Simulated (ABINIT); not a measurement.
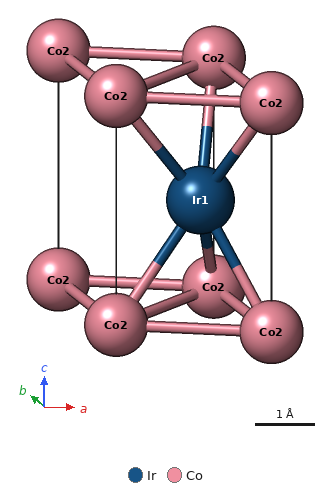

*The structure as given in the input (ball-and-stick view of the cell of the calculation, seen slightly off an axis; atoms are numbered from 1 in the order of the input). An atom can appear more than once, as a periodic image.*

**Hubbard response calculation, with input and output: CoIr (part 1 of 3)**

The run: hubbard response calculation of CoIr (2 atoms in the cell). Method and program: Kohn-Sham DFT of a periodic cell, LDA, DFT+U, JTH PAW LDA v2.0, spin-polarised (ABINIT 10.8.3).

The structure derives from a Materials Project entry.

Log
```
.Version 10.8.3 of ABINIT
 DATASET    1 : space group P1 (#  1); Bravais aP (primitive triclinic)
================================================================================
 Values of the parameters that define the memory need for DATASET  1.
     intxc =       0    ionmov =       0      iscf =      17    lmnmax =      18
     lnmax =       6     mgfft =      36  mpssoang =       3    mqgrid =    3001
     natom =       2  nloc_mem =       2    nspden =       2   nspinor =       1
    nsppol =       2      nsym =       1    n1xccc =       1    ntypat =       2
    occopt =       3   xclevel =       1
       mpw =         852          nfft =       20736          nkpt =          76
 PAW method is used; the additional fine FFT grid is defined by:
   mgfftf=        48    nfftf =     49152
================================================================================
================================================================================

 DATASET    2 : space group P1 (#  1); Bravais aP (primitive triclinic)
================================================================================
 Values of the parameters that define the memory need for DATASET  2.
     intxc =       0    ionmov =       0      iscf =      17    lmnmax =      18
     lnmax =       6     mgfft =      36  mpssoang =       3    mqgrid =    3001
     natom =       2  nloc_mem =       2    nspden =       2   nspinor =       1
    nsppol =       2      nsym =       1    n1xccc =       1    ntypat =       2
    occopt =       3   xclevel =       1
       mpw =         852          nfft =       20736          nkpt =          76
 PAW method is used; the additional fine FFT grid is defined by:
   mgfftf=        48    nfftf =     49152
================================================================================
================================================================================

--------------------------------------------------------------------------------
------------- Echo of variables that govern the present computation ------------
--------------------------------------------------------------------------------
 -outvars: echo values of preprocessed input variables --------
            acell      5.0543367810E+00  5.0543367812E+00  7.7526411158E+00 Bohr
              amu      1.92220000E+02  5.89332000E+01
         atvshift1      -0.00367   -0.00367   -0.00367   -0.00367   -0.00367
                        -0.00367   -0.00367   -0.00367   -0.00367   -0.00367
                         0.00000    0.00000    0.00000    0.00000    0.00000
                         0.00000    0.00000    0.00000    0.00000    0.00000
         atvshift2       0.00367    0.00367    0.00367    0.00367    0.00367
                         0.00367    0.00367    0.00367    0.00367    0.00367
                         0.00000    0.00000    0.00000    0.00000    0.00000
                         0.00000    0.00000    0.00000    0.00000    0.00000
           diemix      4.50000000E-01
        dmatpuopt           3
             ecut      2.20000000E+01 Hartree
           irdwfk           1
                       outvar_i_n : Printing only first  50 k-points.
              ixc           7
           jdtset        1    2
                       outvar_i_n : Printing only first  50 k-points.
           kptopt           2
         kptrlatt        6    0    0      0    6    0      0    0    4
          kptrlen      3.03260207E+01
            lpawu           2      -1
         macro_uj        1
            natom           2
            nband          21
        natvshift        5
           ndtset           2
            ngfft          24      24      36
          ngfftdg          32      32      48
             nkpt          76
           nspden           2
           nsppol           2
            nstep         120
             nsym           1
           ntypat           2
                       prtocc : prtvol=0, do not print more k-points.
                       1.000000  1.000000  1.000000  1.000000  1.000000  1.000000
                       1.000000  1.000000  1.000000  1.000000  1.000000  1.000000
                       1.000000  1.000000  1.000000  1.000000  0.000000  0.000000
                       0.000000  0.000000  0.000000
                       1.000000  1.000000  1.000000  1.000000  1.000000  1.000000
                       1.000000  1.000000  1.000000  1.000000  1.000000  1.000000
                       1.000000  1.000000  1.000000  1.000000  0.000000  0.000000
                       0.000000  0.000000  0.000000
                       1.000000  1.000000  1.000000  1.000000  1.000000  1.000000
                       1.000000  1.000000  1.000000  1.000000  1.000000  1.000000
                       1.000000  1.000000  1.000000  1.000000  0.000000  0.000000
                       0.000000  0.000000  0.000000
                       1.000000  1.000000  1.000000  1.000000  1.000000  1.000000
                       1.000000  1.000000  1.000000  1.000000  1.000000  1.000000
                       1.000000  1.000000  1.000000  1.000000  0.000000  0.000000
                       0.000000  0.000000  0.000000
                       1.000000  1.000000  1.000000  1.000000  1.000000  1.000000
                       1.000000  1.000000  1.000000  1.000000  1.000000  1.000000
                       1.000000  1.000000  1.000000  1.000000  0.000000  0.000000
                       0.000000  0.000000  0.000000
                       1.000000  1.000000  1.000000  1.000000  1.000000  1.000000
                       1.000000  1.000000  1.000000  1.000000  1.000000  1.000000
                       1.000000  1.000000  1.000000  1.000000  0.000000  0.000000
                       0.000000  0.000000  0.000000
                       1.000000  1.000000  1.000000  1.000000  1.000000  1.000000
                       1.000000  1.000000  1.000000  1.000000  1.000000  1.000000
                       1.000000  1.000000  1.000000  1.000000  0.000000  0.000000
                       0.000000  0.000000  0.000000
                       1.000000  1.000000  1.000000  1.000000  1.000000  1.000000
                       1.000000  1.000000  1.000000  1.000000  1.000000  1.000000
                       1.000000  1.000000  1.000000  1.000000  0.000000  0.000000
                       0.000000  0.000000  0.000000
                       1.000000  1.000000  1.000000  1.000000  1.000000  1.000000
                       1.000000  1.000000  1.000000  1.000000  1.000000  1.000000
                       1.000000  1.000000  1.000000  1.000000  0.000000  0.000000
                       0.000000  0.000000  0.000000
                       1.000000  1.000000  1.000000  1.000000  1.000000  1.000000
                       1.000000  1.000000  1.000000  1.000000  1.000000  1.000000
                       1.000000  1.000000  1.000000  1.000000  0.000000  0.000000
                       0.000000  0.000000  0.000000
                       1.000000  1.000000  1.000000  1.000000  1.000000  1.000000
                       1.000000  1.000000  1.000000  1.000000  1.000000  1.000000
                       1.000000  1.000000  1.000000  1.000000  0.000000  0.000000
                       0.000000  0.000000  0.000000
                       1.000000  1.000000  1.000000  1.000000  1.000000  1.000000
                       1.000000  1.000000  1.000000  1.000000  1.000000  1.000000
                       1.000000  1.000000  1.000000  1.000000  0.000000  0.000000
                       0.000000  0.000000  0.000000
                       1.000000  1.000000  1.000000  1.000000  1.000000  1.000000
                       1.000000  1.000000  1.000000  1.000000  1.000000  1.000000
                       1.000000  1.000000  1.000000  1.000000  0.000000  0.000000
                       0.000000  0.000000  0.000000
                       1.000000  1.000000  1.000000  1.000000  1.000000  1.000000
                       1.000000  1.000000  1.000000  1.000000  1.000000  1.000000
                       1.000000  1.000000  1.000000  1.000000  0.000000  0.000000
                       0.000000  0.000000  0.000000
                       1.000000  1.000000  1.000000  1.000000  1.000000  1.000000
                       1.000000  1.000000  1.000000  1.000000  1.000000  1.000000
                       1.000000  1.000000  1.000000  1.000000  0.000000  0.000000
                       0.000000  0.000000  0.000000
                       1.000000  1.000000  1.000000  1.000000  1.000000  1.000000
                       1.000000  1.000000  1.000000  1.000000  1.000000  1.000000
                       1.000000  1.000000  1.000000  1.000000  0.000000  0.000000
                       0.000000  0.000000  0.000000
                       1.000000  1.000000  1.000000  1.000000  1.000000  1.000000
                       1.000000  1.000000  1.000000  1.000000  1.000000  1.000000
                       1.000000  1.000000  1.000000  1.000000  0.000000  0.000000
                       0.000000  0.000000  0.000000
                       1.000000  1.000000  1.000000  1.000000  1.000000  1.000000
                       1.000000  1.000000  1.000000  1.000000  1.000000  1.000000
                       1.000000  1.000000  1.000000  1.000000  0.000000  0.000000
                       0.000000  0.000000  0.000000
                       1.000000  1.000000  1.000000  1.000000  1.000000  1.000000
                       1.000000  1.000000  1.000000  1.000000  1.000000  1.000000
                       1.000000  1.000000  1.000000  1.000000  0.000000  0.000000
                       0.000000  0.000000  0.000000
                       1.000000  1.000000  1.000000  1.000000  1.000000  1.000000
                       1.000000  1.000000  1.000000  1.000000  1.000000  1.000000
                       1.000000  1.000000  1.000000  1.000000  0.000000  0.000000
                       0.000000  0.000000  0.000000
                       1.000000  1.000000  1.000000  1.000000  1.000000  1.000000
                       1.000000  1.000000  1.000000  1.000000  1.000000  1.000000
                       1.000000  1.000000  1.000000  1.000000  0.000000  0.000000
                       0.000000  0.000000  0.000000
                       1.000000  1.000000  1.000000  1.000000  1.000000  1.000000
                       1.000000  1.000000  1.000000  1.000000  1.000000  1.000000
                       1.000000  1.000000  1.000000  1.000000  0.000000  0.000000
                       0.000000  0.000000  0.000000
                       1.000000  1.000000  1.000000  1.000000  1.000000  1.000000
                       1.000000  1.000000  1.000000  1.000000  1.000000  1.000000
                       1.000000  1.000000  1.000000  1.000000  0.000000  0.000000
                       0.000000  0.000000  0.000000
                       1.000000  1.000000  1.000000  1.000000  1.000000  1.000000
                       1.000000  1.000000  1.000000  1.000000  1.000000  1.000000
                       1.000000  1.000000  1.000000  1.000000  0.000000  0.000000
                       0.000000  0.000000  0.000000
                       1.000000  1.000000  1.000000  1.000000  1.000000  1.000000
                       1.000000  1.000000  1.000000  1.000000  1.000000  1.000000
                       1.000000  1.000000  1.000000  1.000000  0.000000  0.000000
                       0.000000  0.000000  0.000000
                       1.000000  1.000000  1.000000  1.000000  1.000000  1.000000
                       1.000000  1.000000  1.000000  1.000000  1.000000  1.000000
                       1.000000  1.000000  1.000000  1.000000  0.000000  0.000000
                       0.000000  0.000000  0.000000
                       1.000000  1.000000  1.000000  1.000000  1.000000  1.000000
                       1.000000  1.000000  1.000000  1.000000  1.000000  1.000000
                       1.000000  1.000000  1.000000  1.000000  0.000000  0.000000
                       0.000000  0.000000  0.000000
                       1.000000  1.000000  1.000000  1.000000  1.000000  1.000000
                       1.000000  1.000000  1.000000  1.000000  1.000000  1.000000
                       1.000000  1.000000  1.000000  1.000000  0.000000  0.000000
                       0.000000  0.000000  0.000000
                       1.000000  1.000000  1.000000  1.000000  1.000000  1.000000
                       1.000000  1.000000  1.000000  1.000000  1.000000  1.000000
                       1.000000  1.000000  1.000000  1.000000  0.000000  0.000000
                       0.000000  0.000000  0.000000
                       1.000000  1.000000  1.000000  1.000000  1.000000  1.000000
                       1.000000  1.000000  1.000000  1.000000  1.000000  1.000000
                       1.000000  1.000000  1.000000  1.000000  0.000000  0.000000
                       0.000000  0.000000  0.000000
                       1.000000  1.000000  1.000000  1.000000  1.000000  1.000000
                       1.000000  1.000000  1.000000  1.000000  1.000000  1.000000
                       1.000000  1.000000  1.000000  1.000000  0.000000  0.000000
                       0.000000  0.000000  0.000000
                       1.000000  1.000000  1.000000  1.000000  1.000000  1.000000
                       1.000000  1.000000  1.000000  1.000000  1.000000  1.000000
                       1.000000  1.000000  1.000000  1.000000  0.000000  0.000000
                       0.000000  0.000000  0.000000
                       1.000000  1.000000  1.000000  1.000000  1.000000  1.000000
                       1.000000  1.000000  1.000000  1.000000  1.000000  1.000000
                       1.000000  1.000000  1.000000  1.000000  0.000000  0.000000
                       0.000000  0.000000  0.000000
                       1.000000  1.000000  1.000000  1.000000  1.000000  1.000000
                       1.000000  1.000000  1.000000  1.000000  1.000000  1.000000
                       1.000000  1.000000  1.000000  1.000000  0.000000  0.000000
                       0.000000  0.000000  0.000000
                       1.000000  1.000000  1.000000  1.000000  1.000000  1.000000
                       1.000000  1.000000  1.000000  1.000000  1.000000  1.000000
                       1.000000  1.000000  1.000000  1.000000  0.000000  0.000000
                       0.000000  0.000000  0.000000
                       1.000000  1.000000  1.000000  1.000000  1.000000  1.000000
                       1.000000  1.000000  1.000000  1.000000  1.000000  1.000000
                       1.000000  1.000000  1.000000  1.000000  0.000000  0.000000
                       0.000000  0.000000  0.000000
                       1.000000  1.000000  1.000000  1.000000  1.000000  1.000000
                       1.000000  1.000000  1.000000  1.000000  1.000000  1.000000
                       1.000000  1.000000  1.000000  1.000000  0.000000  0.000000
                       0.000000  0.000000  0.000000
                       1.000000  1.000000  1.000000  1.000000  1.000000  1.000000
                       1.000000  1.000000  1.000000  1.000000  1.000000  1.000000
                       1.000000  1.000000  1.000000  1.000000  0.000000  0.000000
                       0.000000  0.000000  0.000000
                       1.000000  1.000000  1.000000  1.000000  1.000000  1.000000
                       1.000000  1.000000  1.000000  1.000000  1.000000  1.000000
                       1.000000  1.000000  1.000000  1.000000  0.000000  0.000000
                       0.000000  0.000000  0.000000
                       1.000000  1.000000  1.000000  1.000000  1.000000  1.000000
                       1.000000  1.000000  1.000000  1.000000  1.000000  1.000000
                       1.000000  1.000000  1.000000  1.000000  0.000000  0.000000
                       0.000000  0.000000  0.000000
                       1.000000  1.000000  1.000000  1.000000  1.000000  1.000000
                       1.000000  1.000000  1.000000  1.000000  1.000000  1.000000
                       1.000000  1.000000  1.000000  1.000000  0.000000  0.000000
                       0.000000  0.000000  0.000000
                       1.000000  1.000000  1.000000  1.000000  1.000000  1.000000
                       1.000000  1.000000  1.000000  1.000000  1.000000  1.000000
                       1.000000  1.000000  1.000000  1.000000  0.000000  0.000000
                       0.000000  0.000000  0.000000
                       1.000000  1.000000  1.000000  1.000000  1.000000  1.000000
                       1.000000  1.000000  1.000000  1.000000  1.000000  1.000000
                       1.000000  1.000000  1.000000  1.000000  0.000000  0.000000
                       0.000000  0.000000  0.000000
                       1.000000  1.000000  1.000000  1.000000  1.000000  1.000000
                       1.000000  1.000000  1.000000  1.000000  1.000000  1.000000
                       1.000000  1.000000  1.000000  1.000000  0.000000  0.000000
                       0.000000  0.000000  0.000000
                       1.000000  1.000000  1.000000  1.000000  1.000000  1.000000
                       1.000000  1.000000  1.000000  1.000000  1.000000  1.000000
                       1.000000  1.000000  1.000000  1.000000  0.000000  0.000000
                       0.000000  0.000000  0.000000
                       1.000000  1.000000  1.000000  1.000000  1.000000  1.000000
                       1.000000  1.000000  1.000000  1.000000  1.000000  1.000000
                       1.000000  1.000000  1.000000  1.000000  0.000000  0.000000
                       0.000000  0.000000  0.000000
                       1.000000  1.000000  1.000000  1.000000  1.000000  1.000000
                       1.000000  1.000000  1.000000  1.000000  1.000000  1.000000
```
